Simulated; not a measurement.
# Infrared spectrum of AgBr from first principles

AgBr, cubic, space group Fm3̄m (No. 225), with a = 5.584 Å. Zone-centre modes computed with LDA by linear response on a 4 × 4 × 4 mesh of wavevectors, at the computed lattice constants. Each line is drawn with a width of 4 cm⁻¹, chosen for the plot; the lines are those of transverse modes, and the longitudinal ones of polar modes lie higher.

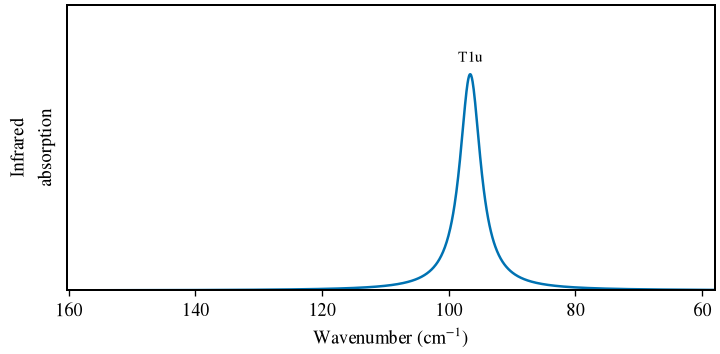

With two atoms in the primitive cell there are 3 optical modes. The two transverse ones lie at 96.6 cm⁻¹; the longitudinal one is lifted by its electric field. The vibrations raise the dielectric constant from 6.93 (electrons alone) to 12.93. By the Lyddane–Sachs–Teller relation the longitudinal partner of the single infrared mode then lies at 132 cm⁻¹.

Cost of the run (DFPT phonons, LDA, AgBr, 2 atoms, k-mesh 12×12×12, cutoff 420 eV, q-mesh 4×4×4): 3 min of wall time on 4 threads of Intel Xeon Platinum 8488C (Sapphire Rapids), shared host.
